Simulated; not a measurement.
# Tuning the hybrid under G0W0: WSe2 (P6_3/mmc)

Aim: G0W0 for WSe2 (P6_3/mmc) as the exact-exchange fraction of the start is raised.

Main program and level: unnamed code; G0W0 on a series of starts, plane waves, PAW.

The database entry behind the starting cell differs from later determinations by our own check (a about 0.2 % long), so it need not match the best structure at ambient conditions.

### 1. Set-up

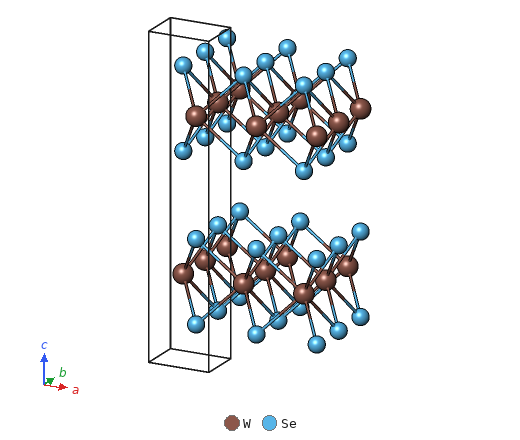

The cell as given, slightly off an axis (tungsten brown, selenium blue). 3×3×1 cells are drawn.

The cell and positions come from the Crystallography Open Database and are kept as given unless a step says otherwise. Spin-orbit coupling is left out unless a step names it.

### 2. Start PBE

G0W0 replaces the xc potential by the self-energy, built once from these orbitals. Only a window of levels is corrected, while the sums run over the empty bands that the input names. This step takes PAW set soft_1 files.

This step: G0W0 on PBE, plane waves, PAW; PAW set soft_1.

input.yaml reads:

```yaml
crystal:
  lattice:
    - [3.29, 0.0, 0.0]
    - [-1.645, 2.8492235785, 0.0]
    - [0.0, 0.0, 12.97]
  atoms:
    - { symbol: W, position: [0.3333333333, 0.6666666667, 0.25] }
    - { symbol: W, position: [0.6666666667, 0.3333333333, 0.75] }
    - { symbol: Se, position: [0.3333333333, 0.6666666667, 0.621] }
    - { symbol: Se, position: [0.6666666667, 0.3333333333, 0.121] }
    - { symbol: Se, position: [0.3333333333, 0.6666666667, 0.879] }
    - { symbol: Se, position: [0.6666666667, 0.3333333333, 0.379] }
kpoints:
  mp_grid: { grid: [6, 6, 2] }
hamiltonian:
  xc: pbe
  pseudopotentials: { kind: paw, paw: { folder: soft_1 } }
scf:
  occupations: { method: fixed }
gw:
  n_empty_bands: 507
  ecut_chi: 150.0
  qp_bands: [v2, c2]
  qp_kpoints: band_edges
  screening: { model: contour_deformation }
```

Started as:

```sh
$ dft run input.yaml --threads 3 --pin off --max-ram 92160MiB --backend cuda --events-out ev --progress --plain --runs-dir out --devices 1 --max-vram 13GiB
```

Numbers of over 12 decimals in the logs are rounded to 6 here.

The program printed:

```text
GPUs: using 1 of 1 available (devices: 1).
Engine: dft, x86_64-unknown-linux-gnu
Pseudopotentials: kind: paw
Pseudopotential: W, paw, valence charge 14, recommended cutoff 420 eV (normal), soft_1/W.paw
Pseudopotential: Se, paw, valence charge 16, recommended cutoff 420 eV (normal), soft_1/Se.paw
Functional definition: PBE
  parameter kappa = 0.804
  parameter beta = 0.066725
  exchange = pbe_x(kappa = kappa, mu = beta*pi^2/3)
  correlation = pbe_c(beta = beta)
device memory: the entry about to start is reckoned to put 2.5 GiB on a device that reports 53.7 GiB free (of which the cap on the GPU budget leaves the run 13.0 GiB)
GPU FFT provider: cuFFT
GPU libraries: cuBLAS 13.8.2, cuFFT 12.4.0, cuSOLVER 12.3.4
Crystal: 6 atoms, lattice volume = 121.580 Å³
Basis set: ecut = 420 eV, 2419 PW (Γ)
Bands: 56, of which v1, the nominal top of the filled ones, is band 46 counted from 1 (45 counted from 0)
Symmetry: 24 space group operations
Space group: P63/mmc (ITA 194), of the structure as read, at distance tolerance 5.0e-5 Å
k-points: 14 of 72
Non-local potential: W, projectors of the file, l = 0: 3, l = 1: 2, l = 2: 2, l = 3: 1
Non-local potential: Se, projectors of the file, l = 0: 2, l = 1: 2, l = 2: 3, l = 3: 1
PAW form: soft (Blöchl's): semilocal exchange-correlation on the pseudo side does not see the compensation charge
PAW one-centre angular grid: W, 590 points (default); XC on 64 Gauss nodes
PAW one-centre angular grid: Se, 590 points (default); XC on 64 Gauss nodes
Initial density: superposition of atomic densities (chi_scale 0.1, normalization cell, long waves kept (reshape's long-wave potential 0.04 eV rms))
Initial wavefunctions: pseudopotential atomic-orbital guess
GPU buffer pool allocated for 51840 grid points (all kernels)
GPU transforms: local potential and band sums: pruned to the plane-wave sphere, on 24×24×90
Functional: x = pbe(κ = 0.804, μ = 0.219515), c = pbe(β = 0.066725)
SCF iter   1: F=—  HF=-42652.436899 eV  |F-HF|=—  |Δ(HF+E_count)|=         —  Δρ=3.59e-2  dr2=5.38e0  ethr=3.10e-3  ⟨swp⟩=4.9  Hψ=2428  notcnv=0  defer=76
preconditioner: auto → Resta (q_TF=auto, 2.604 Å⁻¹)  ε∞=6.1  [insulator: Δε(μ)=0.871 eV  Ē_g=8.975 eV  n_scr=40 (ndim 8)  ℏωp=20.2 eV  f_vac=0.022  ε∞_Penn≈6.1]
SCF iter   2: F=—  HF=-42651.661559 eV  |F-HF|=—  |Δ(HF+E_count)|=   7.75e-1  Δρ=2.24e-2  dr2=8.18e-1  ethr=3.10e-3  ⟨swp⟩=2.0  Hψ=1057  notcnv=0  defer=55
SCF iter   3: F=—  HF=-42651.480586 eV  |F-HF|=—  |Δ(HF+E_count)|=   1.81e-1  Δρ=8.63e-3  dr2=2.56e-1  ethr=8.89e-4  ⟨swp⟩=2.1  Hψ=995  notcnv=0  defer=93
SCF iter   4: F=—  HF=-42651.437594 eV  |F-HF|=—  |Δ(HF+E_count)|=   4.30e-2  Δρ=2.38e-3  dr2=9.22e-3  ethr=2.78e-4  ⟨swp⟩=2.0  Hψ=977  notcnv=0  defer=104
SCF iter   5: F=—  HF=-42651.438794 eV  |F-HF|=—  |Δ(HF+E_count)|=   1.20e-3  Δρ=1.03e-3  dr2=2.09e-3  ethr=1.00e-5  ⟨swp⟩=2.0  Hψ=1470  notcnv=0  defer=110
SCF iter   6: F=—  HF=-42651.439694 eV  |F-HF|=—  |Δ(HF+E_count)|=   9.00e-4  Δρ=4.11e-4  dr2=2.19e-4  ethr=2.27e-6  ⟨swp⟩=2.0  Hψ=1385  notcnv=0  defer=110
SCF iter   7: F=—  HF=-42651.440002 eV  |F-HF|=—  |Δ(HF+E_count)|=   3.08e-4  Δρ=9.44e-5  dr2=1.01e-5  ethr=2.38e-7  ⟨swp⟩=2.0  Hψ=1013  notcnv=0  defer=91
SCF iter   8: F=—  HF=-42651.440013 eV  |F-HF|=—  |Δ(HF+E_count)|=   1.16e-5  Δρ=3.20e-5  dr2=1.18e-6  ethr=1.10e-8  ⟨swp⟩=2.0  Hψ=1376  notcnv=0  defer=36
SCF iter   9: F=-42651.440017 eV  HF=-42651.440017 eV  |F-HF|=3.36e-8  |Δ(HF+E_count)|=   3.28e-6  Δρ=9.12e-6  dr2=6.79e-8  ethr=1.09e-10  ⟨swp⟩=9.3  Hψ=2922  notcnv=0
SCF 1 converged in 9 iterations: F = -42651.440017 eV  dr2 = 6.79e-8
[...]
device memory: the entry about to start is reckoned to put 3.2 GiB (of the 3.2 GiB reckoned in all, the device holds 0.1 GiB already) on a device that reports 53.6 GiB free (of which the cap on the GPU budget leaves the run 13.0 GiB)
NSCF: frozen V_eff on 14 k-points
[...]
device memory: the entry about to start is reckoned to put 5.2 GiB on a device that reports 53.0 GiB free (of which the cap on the GPU budget leaves the run 13.0 GiB)
NSCF: frozen V_eff on 14 k-points
G₀W₀ screening: q 1/14
[... further progress lines ...]
SCF converged after 9 iterations
Free energy (F): -42651.440017 eV
Harris-Foulkes:  -42651.440017 eV  (|F-HF|=3.36e-8)
Internal energy: -42651.440017 eV  (E = F + TS)
E sigma→0 (E₀):  -42651.440017 eV
Fermi energy:    12.576123 eV
--- Per-component energies (eV) ---
  E_band       = -1718.696041
  E_kinetic    = 1290.200577
  E_local      = -12213.743652  (includes V_loc(G=0)·N_el)
  E_nonlocal   = -1467.617860
  E_hartree    = 6287.609021
  E_xc         = -878.015504
  E_vxc        = -827.406295  (∫ρ·V_xc dr)
  E_paw        = -25675.025940  (= ΣΔE_a)
  E_vpaw       = -1075.345113  (= ΣTr[D̂ρ^β])
  E_aug_tail   = -0.001203  (compensation charges beyond the density's cutoff)
  E_ewald      = -9994.845457
  E_smearing   = -0.000000  (= −TS)
  E_closure    = 0.000000  (closes the sum)
  Σ components = -42651.440017   (vs F -42651.440017, Δ=0.00e0)
--- Band table (eV; the first three rows and the last of 14) ---
  k-point 0: bands = [... 42 lower, 11.0759, 11.4717, 11.5078, 12.5761, 15.2155, 15.2155, 15.2660, 15.2660, ... 6 higher]
  k-point 1: bands = [... 42 lower, 11.0483, 11.0483, 12.3595, 12.3595, 15.2210, 15.2210, 15.2210, 15.2210, ... 6 higher]
  k-point 2: bands = [... 42 lower, 10.7299, 11.4907, 11.5224, 11.9074, 14.2299, 14.7628, 14.8354, 14.9062, ... 6 higher]
  k-point 13: bands = [... 42 lower, 9.8412, 9.8412, 12.2385, 12.2385, 13.9043, 13.9043, 15.0087, 15.0087, ... 6 higher]
--- G₀W₀: contour deformation, 7 samples at zero and on the imaginary axis and 1 off it, 72 q-points, 507 empty bands' worth ---
  eigenvalues of the whole cell's RPA ε∞ on this k-mesh (on a slab, of 1 + 4πα/V) = 7.1213, 15.2997, 15.2997; static W/v taken at q = 0 is 0.068809
  bands read: the sum over 553 bands ends inside a degenerate multiplet in 7 slots, whose members it reads at an even weight; the widest, k=1: bands 553 to 554 (counted from 1) at 1/2 each
  gw.qp_kpoints: band_edges: 10 of 14 stored k-points solved, in 1 pass; an edge of the gap read off the rows below is read off those points alone
    valence top: of the k-points left out ik 7 came nearest to being solved in a further pass, in band 45 (counted from 1, as in the quasiparticle table): it holds the edge there only if its correction is more favourable than any solved in that band by at least 1.265 eV; those differ by 0.307 eV
    conduction bottom: of the k-points left out ik 4 came nearest to being solved in a further pass, in band 47 (counted from 1, as in the quasiparticle table): it holds the edge there only if its correction is more favourable than any solved in that band by at least 0.577 eV; those differ by 0.105 eV
    ik  band        ε_KS         Σx   Σc(E_QP)       V_xc       Z   E_QP_lin       E_QP  E_QP is
     0    45     11.5078   -18.1619     1.6235   -15.9522  0.7682    10.9156    10.9216  root
     0    46     12.5761   -19.3869     0.3720   -18.7638  0.7523    12.3243    12.3250  root
     0    47     15.2155   -13.8816    -4.1904   -18.2172  0.7556    15.3610    15.3606  root
     0    48     15.2155   -13.8816    -4.1904   -18.2172  0.7556    15.3610    15.3606  root
     1    45     12.3595   -19.0873     0.6123   -18.1698  0.7543    12.0531    12.0542  root
     1    46     12.3595   -19.0873     0.6123   -18.1698  0.7543    12.0531    12.0542  root
     1    47     15.2210   -13.8407    -4.1769   -18.1528  0.7546    15.3565    15.3562  root
     1    48     15.2210   -13.8407    -4.1769   -18.1528  0.7546    15.3565    15.3562  root
     2    45     11.5224   -18.2364     1.6066   -16.0617  0.7678    10.9489    10.9544  root
     2    46     11.9074   -19.0892     0.7493   -18.0617  0.7491    11.6282    11.6293  root
     2    47     14.2299   -13.3633    -3.9499   -17.3838  0.7589    14.3006    14.3005  root
     2    48     14.7628   -14.0308    -4.2863   -18.5026  0.7624    14.9490    14.9484  root
     3    45     11.8616   -19.0439     0.8587   -17.8789  0.7504    11.5538    11.5552  root
     3    46     11.8616   -19.0439     0.8587   -17.8789  0.7504    11.5538    11.5552  root
[...]
12    48     13.9042   -15.5658    -3.9633   -19.6828  0.7450    14.0583    14.0579  root
    13    45     12.2385   -18.3710     0.3720   -17.7201  0.7521    11.9587    11.9596  root
    13    46     12.2385   -18.3710     0.3720   -17.7201  0.7521    11.9587    11.9596  root
    13    47     13.9043   -15.5629    -3.9632   -19.6798  0.7450    14.0583    14.0579  root
    13    48     13.9043   -15.5629    -3.9632   -19.6798  0.7450    14.0583    14.0579  root
```

Elapsed: 49 s, on 1 × NVIDIA H100 80GB HBM3 (shared by 6 runs) with 3 threads of AMD EPYC 7R13 (Zen 3), shared host; peak memory 2.1 GiB; 81 s of CPU time.

Numbers from this step:

```
bands summed                                 : 553
RPA ε∞ on this mesh (eigenvalues)            : 7.121, 15.30, 15.30
plane waves in the screening matrix          : 523
q-points in the mesh                         : 72
G0W0 gap on the mesh                         : 1.276 eV
k of the valence top                         : 0, 0, 0
k of the conduction bottom                   : 0.1667, 0.1667, 0
starting gap on the mesh                     : 0.9759 eV
Z at the valence top                         : 0.7523
Z at the conduction bottom                   : 0.7640
least direct G0W0 gap on the computed points : 1.944 eV
```

The gap on the mesh goes from 0.98 eV to 1.28 eV, a correction of +0.30 eV. Between the two edge states, bare exchange in place of the xc potential would open the gap by 4.34 eV, and correlation takes back 4.04 eV.

### 3. Start PBE with 10 % exact exchange

The share of exact exchange in the start is moved, to follow start and result together. These starts are built on PBE, whatever the semilocal base run was.

This step: G0W0 on PBE (exact-exchange fraction 0.1), plane waves, PAW; PAW set soft_1.

input.yaml: that of step 2 with these lines changed.

```diff
@@ -15,3 +15,3 @@
 hamiltonian:
-  xc: pbe
+  xc: { exchange: pbe, correlation: pbe, exx: { coeff: 0.1 } }
   pseudopotentials: { kind: paw, paw: { folder: soft_1 } }
```

The program printed:

```text
GPUs: using 1 of 1 available (devices: 1).
[...]
davidson cushion auto → on  (no smearing: the cushion is to keep the highest requested band from converging to the state above it; pin scf.eigensolver.cushion to override)
[...]
GPU FFT provider: cuFFT
GPU libraries: cuBLAS 13.8.2, cuFFT 12.4.0, cuSOLVER 12.3.4
Crystal: 6 atoms, lattice volume = 121.580 Å³
Basis set: ecut = 420 eV, 2419 PW (Γ)
Bands: 56, of which v1, the nominal top of the filled ones, is band 46 counted from 1 (45 counted from 0)
Symmetry: 24 space group operations
[...]
k-points: 14 of 72
[...]
GPU buffer pool allocated for 51840 grid points (all kernels)
[...]
SCF iter   1: F=—  HF=-42652.279186 eV  |F-HF|=—  |Δ(HF+E_count)|=         —  Δρ=3.55e-2  dr2=5.04e0  ethr=1.00e-1  ⟨swp⟩=4.4  Hψ=2155  notcnv=0
[...]
0    45     11.1523   -18.1947     1.5599   -16.3013  0.7847    10.8173    10.8187  root
     0    46     12.3243   -19.3769     0.3659   -18.9301  0.7711    12.2434    12.2434  root
     0    47     15.4789   -13.7992    -4.1263   -17.8994  0.7737    15.4528    15.4528  root
     0    48     15.4789   -13.7992    -4.1263   -17.8994  0.7737    15.4528    15.4528  root
     1    45     12.0846   -19.0757     0.5920   -18.3664  0.7728    11.9672    11.9674  root
     1    46     12.0846   -19.0757     0.5920   -18.3664  0.7728    11.9672    11.9674  root
     1    47     15.4836   -13.7593    -4.1101   -17.8337  0.7729    15.4480    15.4480  root
     1    48     15.4836   -13.7593    -4.1101   -17.8337  0.7729    15.4480    15.4480  root
[...]
13    45     11.9710   -18.3202     0.3367   -17.8819  0.7711    11.8693    11.8694  root
    13    46     11.9710   -18.3202     0.3367   -17.8819  0.7711    11.8693    11.8694  root
    13    47     14.0846   -15.4810    -3.8867   -19.3678  0.7643    14.0846    14.0847  root
    13    48     14.0846   -15.4810    -3.8867   -19.3678  0.7643    14.0846    14.0847  root
[key lines of the parts left out:]
Free energy (F): -42652.436933 eV
Fermi energy:    12.324265 eV
```

Wall time 83 s (1 × NVIDIA H100 80GB HBM3 (shared by 6 runs) with 3 threads); peak memory 2.4 GiB; 1.8 min of CPU time.

Numbers from this step:

```
bands summed                                 : 553
RPA ε∞ on this mesh (eigenvalues)            : 6.261, 12.85, 12.85
plane waves in the screening matrix          : 523
q-points in the mesh                         : 72
G0W0 gap on the mesh                         : 1.403 eV
k of the valence top                         : 0, 0, 0
k of the conduction bottom                   : 0.1667, 0.1667, 0
starting gap on the mesh                     : 1.413 eV
Z at the valence top                         : 0.7711
Z at the conduction bottom                   : 0.7814
least direct G0W0 gap on the computed points : 2.060 eV
```

Against the run with 6×6×2 mesh, 507 empty bands, screening to 150 eV, PAW set soft_1 files on PBE, the gap moves by +0.13 eV, while the start moved by +0.44 eV.

### 4. Start PBE with 20 % exact exchange

This step: G0W0 on PBE (exact-exchange fraction 0.2), plane waves, PAW; PAW set soft_1.

input.yaml: that of step 3 with these lines changed.

```diff
@@ -15,3 +15,3 @@
 hamiltonian:
-  xc: { exchange: pbe, correlation: pbe, exx: { coeff: 0.1 } }
+  xc: { exchange: pbe, correlation: pbe, exx: { coeff: 0.2 } }
   pseudopotentials: { kind: paw, paw: { folder: soft_1 } }
```

The program printed:

```text
GPUs: using 1 of 1 available (devices: 1).
[...]
GPU FFT provider: cuFFT
GPU libraries: cuBLAS 13.8.2, cuFFT 12.4.0, cuSOLVER 12.3.4
Crystal: 6 atoms, lattice volume = 121.580 Å³
Basis set: ecut = 420 eV, 2419 PW (Γ)
Bands: 56, of which v1, the nominal top of the filled ones, is band 46 counted from 1 (45 counted from 0)
Symmetry: 24 space group operations
[...]
k-points: 14 of 72
[...]
1    47     15.7524   -13.6788    -4.0473   -17.5068  0.7881    15.5337    15.5331  root
     1    48     15.7524   -13.6788    -4.0473   -17.5068  0.7881    15.5337    15.5331  root
[...]
13    45     11.7032   -18.2657     0.3053   -18.0445  0.7871    11.7872    11.7873  root
    13    46     11.7032   -18.2657     0.3053   -18.0445  0.7871    11.7872    11.7873  root
    13    47     14.2674   -15.4040    -3.8135   -19.0574  0.7805    14.1075    14.1072  root
    13    48     14.2674   -15.4040    -3.8135   -19.0574  0.7805    14.1075    14.1072  root
[key lines of the parts left out:]
Free energy (F): -42653.507913 eV
Fermi energy:    12.065610 eV
```

The job ended after 99 s (1 × NVIDIA H100 80GB HBM3 (shared by 6 runs) with 3 threads; peak memory 2.4 GiB; 1.8 min of CPU time).

Numbers from this step:

```
bands summed                                 : 553
RPA ε∞ on this mesh (eigenvalues)            : 5.632, 11.12, 11.12
plane waves in the screening matrix          : 523
G0W0 gap on the mesh                         : 1.525 eV
k of the valence top                         : 0, 0, 0
k of the conduction bottom                   : 0.1667, 0.1667, 0
starting gap on the mesh                     : 1.864 eV
least direct G0W0 gap on the computed points : 2.164 eV
```

Against the run with 6×6×2 mesh, 507 empty bands, screening to 150 eV, PAW set soft_1 files on PBE with 10 % exact exchange, the gap moves by +0.12 eV, while the start moved by +0.45 eV.

### 5. Start PBE with 60 % exact exchange

This step: G0W0 on PBE (exact-exchange fraction 0.6), plane waves, PAW; PAW set soft_1.

input.yaml: that of step 4 with these lines changed.

```diff
@@ -15,3 +15,3 @@
 hamiltonian:
-  xc: { exchange: pbe, correlation: pbe, exx: { coeff: 0.2 } }
+  xc: { exchange: pbe, correlation: pbe, exx: { coeff: 0.6 } }
   pseudopotentials: { kind: paw, paw: { folder: soft_1 } }
```

The program printed:

```text
GPUs: using 1 of 1 available (devices: 1).
[...]
GPU FFT provider: cuFFT
GPU libraries: cuBLAS 13.8.2, cuFFT 12.4.0, cuSOLVER 12.3.4
Crystal: 6 atoms, lattice volume = 121.580 Å³
Basis set: ecut = 420 eV, 2419 PW (Γ)
Bands: 56, of which v1, the nominal top of the filled ones, is band 46 counted from 1 (45 counted from 0)
Symmetry: 24 space group operations
[...]
k-points: 14 of 72
[...]
1    47     16.8840   -13.3672    -3.8162   -16.1305  0.8322    15.8376    15.8312  root
     1    48     16.8840   -13.3672    -3.8162   -16.1305  0.8322    15.8376    15.8312  root
[...]
13    45     10.6400   -18.0190     0.2023   -18.6913  0.8338    11.5119    11.5146  root
    13    46     10.6400   -18.0190     0.2023   -18.6913  0.8338    11.5119    11.5146  root
    13    47     15.0087   -15.1383    -3.5393   -17.8413  0.8273    14.1758    14.1724  root
    13    48     15.0087   -15.1383    -3.5393   -17.8413  0.8273    14.1758    14.1724  root
[key lines of the parts left out:]
Free energy (F): -42658.497648 eV
Fermi energy:    10.967300 eV
```

The job ended after 83 s (1 × NVIDIA H100 80GB HBM3 (shared by 6 runs) with 3 threads; peak memory 2.4 GiB).

This step gave:

| Property | Result |
| --- | --- |
| bands summed | 553 |
| RPA ε∞ on this mesh (eigenvalues) | 4.188, 7.315, 7.315 |
| plane waves in the screening matrix | 523 |
| G0W0 gap on the mesh | 1.974 eV |
| k of the valence top | 0, 0, 0 |
| k of the conduction bottom | 0.1667, 0.1667, 0 |
| starting gap on the mesh | 3.792 eV |
| least direct G0W0 gap on the computed points | 2.503 eV |

Against the run with 6×6×2 mesh, 507 empty bands, screening to 150 eV, PAW set soft_1 files on PBE with 20 % exact exchange, the gap moves by +0.45 eV, while the start moved by +1.93 eV.

(Part 1 of 2 ends here.)

[Paths, hosts, dates, memory and timing lines, banners, echoed tables and standing remarks are left out of the program output.]

[Logs are printed without paths, hosts, clocks, repeated set-up lines and the standing remarks that a program may print on its own settings, such as how far it seeks lower states.]

[Runs of the session that timed out or met a known fault of the program may be left out.]

[Cells called generated may have been cut or substituted from an entry of the Crystallography Open Database or the Materials Project.]

[Hosts, paths, dates, database ids (printed as entryN), source tags and the programs' standing remarks are cut or masked in the printed files.]
